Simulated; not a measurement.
# Where V_N puts its levels in the gap of AlN (F-43m), part 2 of 2

Aim: at which Fermi levels does V_N in AlN (F-43m) change its charge? The model is a cell of 54 host atoms with 1 N taken out.

Place-levels on r2SCAN runs: charge-transition levels and formation energies with image-charge correction and potential alignment at the atomic sites; PAW set soft_1.

So far: Set-up; What was run first.

### Step 3. Placing the levels, r2SCAN

A charged cell interacts with its images and the background, and its potential has another zero than the host's. place-levels removes the first by a point-charge model, screened by the static dielectric constant since the ions have relaxed around the charge, and the second by comparing potentials at atoms far from the defect.

The host is a run of the defect-free crystal in the same cutoffs, grids and k-points, so that basis and sampling errors cancel in part in the differences. The host is run in a cell of 2 atoms on a matching mesh. Its band edges are searched through the zone by a band path, so the gap is smaller than, or equal to, that on the mesh. Chemical potentials are energies per atom of N (N2 molecule), run with the same functional and cutoff.

File levels.point.yaml:

```yaml
host:
  run: host.point.run
states: [qm1.point.run, q0_M1.point.run, qp1.point.run, qp2_M1.point.run, qp3.point.run]
geometry_from:
  qm1.point.run: qm1.relax.run
  q0_M1.point.run: q0_M1.relax.run
  qp1.point.run: qp1.relax.run
  qp2_M1.point.run: qp2_M1.relax.run
  qp3.point.run: qp3.relax.run
  host.point.run: host.relax.run
chemical_potentials:
  "N":
    energy: -384.814403
    dataset: "<sha256 of the dataset>"
epsilon: 4.64
static_epsilon: 8.51
vertical:
  - { from: qm1.point.run, to: qm1.point_neutral.run }
  - { from: qp1.point.run, to: qp1.point_neutral.run }
  - { from: qp2_M1.point.run, to: qp2_M1.point_neutral.run }
  - { from: qp3.point.run, to: qp3.point_neutral.run }
```

Launch:

```sh
$ dft place-levels levels.point.yaml -- --threads 4 --pin off --max-ram 7536MiB
```

What it wrote:

```text
[... repeated set-up lines and file paths are left out, and long positions are rounded to six places ...]
(+3/+2) 0.014 eV beneath the valence edge, in the valence band
(+2/+1) 0.581 eV above the valence edge, 3.299 eV under the conduction edge
(+1/0) 3.555 eV above the valence edge, 0.325 eV under the conduction edge
(0/-1) 4.238 eV above the valence edge, in the conduction band
formation energy of charge +3: +2.178 eV with the Fermi level at the valence edge
formation energy of charge +2: +2.164 eV with the Fermi level at the valence edge
formation energy of charge +1: +2.744 eV with the Fermi level at the valence edge
formation energy of charge 0: +6.299 eV with the Fermi level at the valence edge
formation energy of charge -1: +10.537 eV with the Fermi level at the valence edge
vertical -1 to 0: no energy, since no alignment is typed
  the change from vertical[0].from (qm1.point.run) to vertical[0].to (qm1.point_neutral.run): by its potential at epsilon 4.64 it stands at 0.420 0.420 0.414, with an rms radius of about 2.3 Å (1.3 1.3 1.3 Å across the planes of the cell's vectors); [...]
vertical +1 to 0: no energy, since no alignment is typed
  the change from vertical[1].from (qp1.point.run) to vertical[1].to (qp1.point_neutral.run): by its potential at epsilon 4.64 it stands at 0.414 0.411 0.410, with an rms radius of about 3.1 Å (1.8 1.8 1.8 Å across the planes of the cell's vectors); [...]
vertical +2 to 0: no energy, since no alignment is typed
  the change from vertical[2].from (qp2_M1.point.run) to vertical[2].to (qp2_M1.point_neutral.run): by its potential at epsilon 4.64 it stands at 0.396 0.397 0.396, with an rms radius of about 2.6 Å (1.5 1.5 1.5 Å across the planes of the cell's vectors); [...]
vertical +3 to 0: no energy, since no alignment is typed
  the change from vertical[3].from (qp3.point.run) to vertical[3].to (qp3.point_neutral.run): by its potential at epsilon 4.64 it stands at 0.394 0.394 0.394, with an rms radius of about 2.1 Å (1.2 1.2 1.2 Å across the planes of the cell's vectors); [...]
  edges by r2scan, gap 3.880 eV; the host is sampled to repeats of 18.82 Å
  the defect's cells are sampled to repeats of 18.82 Å, like sampling
  charge +3: -24698.8719 eV with its correction of +1.839 eV, at epsilon 8.51, aligned at sites: -0.2616 eV, mean over 19 atomic sites at or beyond 4.70 Å from the host's site at [0.4168, 0.4168, 0.4168] by the defect at [0.4167, 0.4167, 0.4167], with [...]
  charge +2: -24692.6375 eV with its correction of +0.750 eV, at epsilon 8.51, aligned at sites: -0.2081 eV, mean over 19 atomic sites at or beyond 4.70 Å from the host's site at [0.4168, 0.4168, 0.4168] by the defect at [0.4167, 0.4167, 0.4167], with [...]
  charge +1: -24685.8079 eV with its correction of +0.123 eV, at epsilon 8.51, aligned at sites: -0.1682 eV, mean over 19 atomic sites at or beyond 4.70 Å from the host's site at [0.4168, 0.4168, 0.4168] by the defect at [0.4167, 0.4167, 0.4167], with [...]
  charge 0: +0.000 eV for its dipole among its images, +0.000 omitted
  charge -1: -24665.5176 eV with its correction of +0.370 eV, at epsilon 8.51, aligned at sites: -0.0786 eV, mean over 19 atomic sites at or beyond 4.70 Å from the host's site at [0.4168, 0.4168, 0.4168] by the defect at [0.4167, 0.4167, 0.4167], with [...]
  of states[4] (qp3.point.run): it parts from the run that its charge is read beside by 3 carriers, of which the mean alone is read, by its potential at epsilon 4.64, taken for that of held ions (one typed too small widens it): that is narrow, but one of them [...]
  of states[3] (qp2_M1.point.run): it parts from the run at its places by a charge that spreads by about 1.5 Å along one vector (1.3 Å or more is wide), by its potential at epsilon 4.64, taken for that of held ions (one typed too small widens it), where the [...]
  of states[2] (qp1.point.run): it parts from the run at its places by a charge that spreads by about 1.8 Å along one vector (1.3 Å or more is wide), by its potential at epsilon 4.64, taken for that of held ions (one typed too small widens it), where the cell [...]
  of states[1] (q0_M1.point.run): stability_check_not_made
  of states[0] (qm1.point.run): the host's ions (past the first shell or, of a walk that freed a part, those that it held) aren't shown at rest: they stand up to 0.079 Å off their sites, 0.88 of a continuum's relaxation, the totals under the two constants [...]
  of vertical[0].to (qm1.point_neutral.run): stability_check_not_made
  of vertical[1].from (qp1.point.run): it parts from the run at its places by a charge that spreads by about 1.8 Å along one vector (1.3 Å or more is wide), by its potential at epsilon 4.64, taken for that of held ions (one typed too small widens it), where [...]
  of vertical[1].to (qp1.point_neutral.run): its moments are held at its close (magnetization.spin_locking), by a field of 0.016 eV a Bohr magneton, and its energy and levels are of the state that this holds: a run that lets them go can end lower; [...]
  of vertical[2].from (qp2_M1.point.run): stability_check_not_made; [...]
  of vertical[2].to (qp2_M1.point_neutral.run): its moments are held at its close (magnetization.spin_locking), by a field of 0.096 eV a Bohr magneton, and its energy and levels are of the state that this holds: a run that lets them go can end lower; [...]
  of vertical[3].from (qp3.point.run): its displacements don't fall off away from the defect: farther atoms stand 0.012 Å off the host's places. [...]
  of vertical[3].to (qp3.point_neutral.run): its displacements don't fall off away from the defect: farther atoms stand 0.012 Å off the host's places. [...]
```

Elapsed: 0.54 s, on 4 threads of Arm Neoverse V1, shared host.

Levels between the charges placed, in eV above the valence top:

```csv
,gap (eV),(+3/+2),(+2/+1),(+1/0),(0/−1)
r2SCAN,3.88,-0.01,0.58,3.55,4.24
```

Corrections by state:

```csv
charge,moment (μB),image terms and alignment (eV),band filling (eV),ε used,"over the lowest of its charge, as the program ranks them, band filling apart (eV)"
+3,0.0,1.839,-,8.51,0.000
+2,1.0,0.750,-,8.51,0.000
+1,0.0,0.123,-,8.51,0.000
0,1.0,0.000,-,-,0.000
−1,0.0,0.370,-,8.51,0.000
```

The charged structures listed were also run neutral, and place-levels reads from each pair, by the potential or the spins, how wide the charge is by which they differ; that can be the carrier of either run.

```csv
charge,rms radius (Å),spread where it is widest against the cell (Å),wide from (Å),reading
+3,2.1,1.21,1.33,narrow
+2,2.6,1.51,1.33,wide
+1,3.1,1.84,1.33,wide
−1,2.3,1.33,1.33,narrow
```

The neutral runs of these pairs need not share the spin of the lowest neutral state, and very wide values only mean spread over the cell.

From the program's caveats on the states, each cut to its opening words:

- charge +3: it parts from the run that its charge is read beside by 3 carriers, of which the mean alone is read, by its potential at epsilon 4.64, taken for that of held [...]
- charge +3: its alignment with the host at atomic sites is doubtful: the mean over the far sites moves by -0.3850 eV from their farther parts to their nearer, more than [...]
- charge +3: its displacements don't fall off away from the defect: farther atoms stand 0.012 Å off the host's places
- charge +2 (1 μB): it parts from the run at its places by a charge that spreads by about 1.5 Å along one vector (1.3 Å or more is wide), by its potential at epsilon 4.64, taken [...]
- charge +2 (1 μB): its alignment with the host at atomic sites is doubtful: the mean over the far sites moves by -0.2405 eV from their farther parts to their nearer, more than [...]
- charge +2 (1 μB), 0 (1 μB): flagged: stability check not made
- charge +1: it parts from the run at its places by a charge that spreads by about 1.8 Å along one vector (1.3 Å or more is wide), by its potential at epsilon 4.64, taken [...]
- charge +1: its alignment with the host at atomic sites is doubtful: the mean over the far sites moves by -0.1249 eV from their farther parts to their nearer, more than [...]
- charge −1: the host's ions (past the first shell or, of a walk that freed a part, those that it held) aren't shown at rest: they stand up to 0.079 Å off their sites, 0.88 [...]

The host's formation energy from the elements is -1.590 eV per atom at this strain; it sets how far the chemical potentials can move.

Limit set by the element alone; other compounds of these elements are not counted. Chemical potentials from the elements' reference states: Al 0.00 eV, N -3.18 eV. Formation energy by charge state (Al-rich; gap 3.88 eV):

```csv
charge,at valence top (eV),at conduction bottom (eV),correction included (eV)
+3,-1.00,10.64,1.84
+2,-1.02,6.75,0.75
+1,-0.43,3.45,0.12
0,3.12,3.12,0.00
−1,7.36,3.48,0.37
```

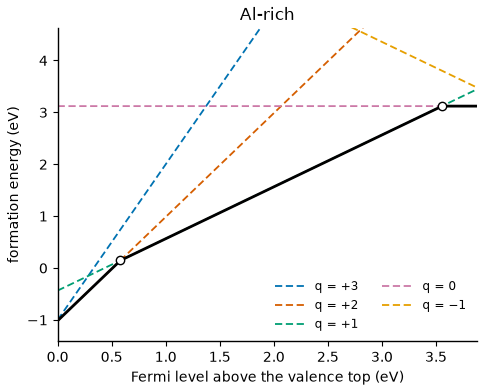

Formation energy against Fermi level; the thick line follows the lowest charge state and circles mark the transition levels.

Limit set by the element alone; other compounds of these elements are not counted. Chemical potentials from the elements' reference states: N 0.00 eV, Al -3.18 eV. Formation energy by charge state (N-rich; gap 3.88 eV):

```csv
charge,at valence top (eV),at conduction bottom (eV),correction included (eV)
+3,2.18,13.82,1.84
+2,2.16,9.92,0.75
+1,2.74,6.62,0.12
0,6.30,6.30,0.00
−1,10.54,6.66,0.37
```

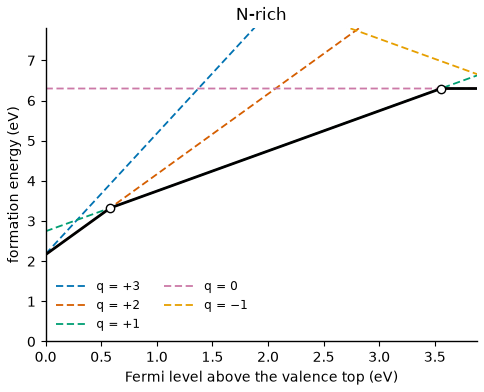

Formation energy against Fermi level; the thick line follows the lowest charge state and circles mark the transition levels.

### Step 4. The same at the relaxations' own k-points

The relaxations' own energies give the levels at their sampling, for comparison.

File levels.relax_mesh.yaml:

```yaml
host:
  run: host.relax.run
states: [qm1.relax.run, q0_M1.relax.run, qp1.relax.run, qp2_M1.relax.run, qp3.relax.run]
chemical_potentials:
  "N":
    energy: -384.814403
    dataset: "<sha256 of the dataset>"
```

Launch:

```sh
$ dft place-levels levels.relax_mesh.yaml -- --threads 4 --pin off --max-ram 7536MiB
```

What it wrote:

```text
(+3/+2) 0.301 eV beneath the valence edge, in the valence band
(+2/+1) 0.317 eV above the valence edge, 3.515 eV under the conduction edge
(+1/0) 3.638 eV above the valence edge, 0.194 eV under the conduction edge
(0/-1) 4.299 eV above the valence edge, in the conduction band
formation energy of charge +3: +2.153 eV with the Fermi level at the valence edge
formation energy of charge +2: +1.852 eV with the Fermi level at the valence edge
formation energy of charge +1: +2.169 eV with the Fermi level at the valence edge
formation energy of charge 0: +5.807 eV with the Fermi level at the valence edge
formation energy of charge -1: +10.107 eV with the Fermi level at the valence edge
  edges by r2scan, gap 3.832 eV; the host is sampled to repeats of 9.41 Å
[... the lines on each state left out ...]
```

Run time: 0.16 s. Hardware: 4 threads.

Levels between neighbouring charges, in eV above the valence top:

```csv
,gap (eV),(+3/+2),(+2/+1),(+1/0),(0/−1)
"one point at (¼, ¼, ¼)",3.83,-0.30,0.32,3.64,4.30
a 2×2×2 shifted mesh,3.88,-0.01,0.58,3.55,4.24
```

Going from one point at (¼, ¼, ¼) to a 2×2×2 shifted mesh moves the levels that carry no band-filling term by up to 0.29 eV and formation energies against the elements by up to 0.58 eV.

### Step 5. Results

```yaml
gap_of_the_host: 3.88 eV (r2SCAN)
level_plus_3_plus_2: 0.01 eV below the valence top
level_plus_2_plus_1: 0.58 eV above the valence top
level_plus_1_over_0: 3.55 eV above the valence top
level_0_minus_1: 4.24 eV above the valence top, past the conduction bottom
lowest_of_the_charges_placed_just_above_the_valence_top_0p02_ev: +2
lowest_of_the_charges_placed_just_below_the_conduction_bottom_0p02_ev: 0
lowest_formation_energy_at_mid_gap_of_the_charges_run_al_rich: 1.51 eV
lowest_formation_energy_at_mid_gap_of_the_charges_run_n_rich: 4.68 eV
```

What this shows: Of the charges placed (−1, 0, +1, +2 and +3), the lowest changes at 0.58 eV (+2/+1) and 3.55 eV (+1/0) above the valence top, in a gap of 3.88 eV. (+2/+1) lies nearer to a band edge than the share of the finite-size correction in it (0.63 eV), and that correction holds for a localised charge alone. (+3/+2) lies 0.01 eV from a band edge, less than the doubt on such levels. States placed: +3 at 0 μB; +2 at 1 μB; +1 at 0 μB; 0 at 1 μB; −1 at 0 μB. Other spin states or structures, where not listed, weren't placed. Corrections reach 1.8 eV, so the cell is small for these charges and their levels are rough. Going from one point at (¼, ¼, ¼) to a 2×2×2 shifted mesh moves the levels that carry no band-filling term by up to 0.29 eV and formation energies against the elements by up to 0.58 eV. The program doubts the alignment of potentials for at least one state, a sign that the cell is small. Keep in mind: r2SCAN makes the gap too small and tends to spread out bound carriers; where a gas molecule sets a chemical potential or the host's formation energy, its binding is uncorrected; force components of up to 0.24 eV/Å remain in a run at the final settings.

[Logs are printed without paths, hosts, clocks, repeated set-up lines and the standing remarks that a program may print on its own settings, such as how far it seeks lower states.]

[Hosts, paths, dates, database ids (printed as entryN), source tags and the programs' standing remarks are cut or masked in the printed files.]

[Where a table of states has a column of steps, it counts the stored structures, which are thinned; the runs took as many ionic steps or more.]

[A defect's name tells the site on which it was built; relaxed atoms can leave that site.]

[For some hosts the program warned that the k-mesh of the response run may be too coarse for force constants and the static dielectric constant; such warnings are not shown here.]
